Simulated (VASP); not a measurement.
# Where the states of MoS₂ lie

MoS₂ (space group R3m, No. 160), with a = 3.142 Å and c = 18.576 Å. Computed with PBEsol in VASP (11 × 11 × 11 k-points). The cell was relaxed with PBEsol. Zero is the top of the valence band.

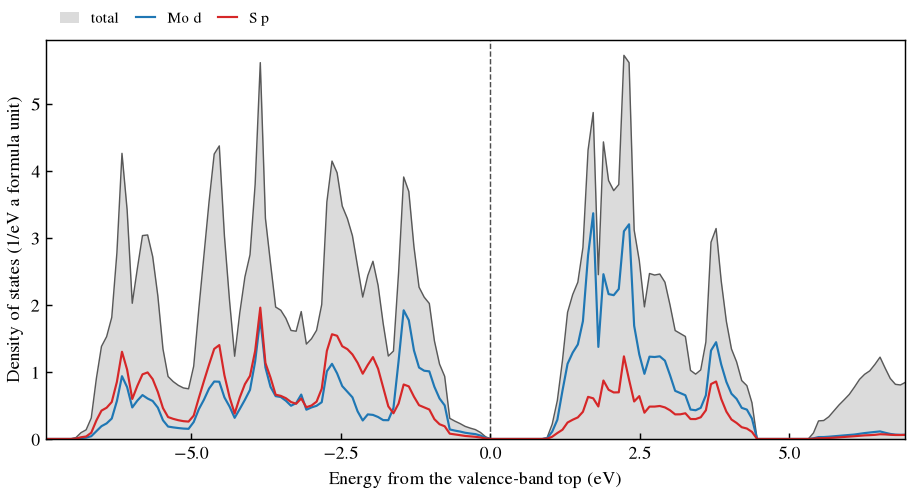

On the mesh of the run the filled and the empty states are 0.93 eV apart. The filled states reach without a break from zero down to about −6.9 eV and hold 14 electrons a formula unit; taken together they are a mix of S p (35 %) and Mo d (25 %). The uppermost eV alone is mainly Mo d (about 50 %). The run's other 12 electrons a formula unit lie deeper. In the first eV above the gap the states are mostly Mo d (about 60 %), then S p (15 %). PBEsol as a rule gives too small a gap, so the measured one is probably larger. The curves by orbital and the shares of the total count only what lies inside spheres round the atoms; the rest lies between them. MoS₂ usually takes another structure.

Cost of the run (VASP, SCF and DOS, PBEsol, MoS2, 3 atoms, k-mesh 11×11×11, cutoff 400 eV): 23 s of wall time on 2 MPI ranks of Intel Xeon 6975P-C (Granite Rapids), shared host.
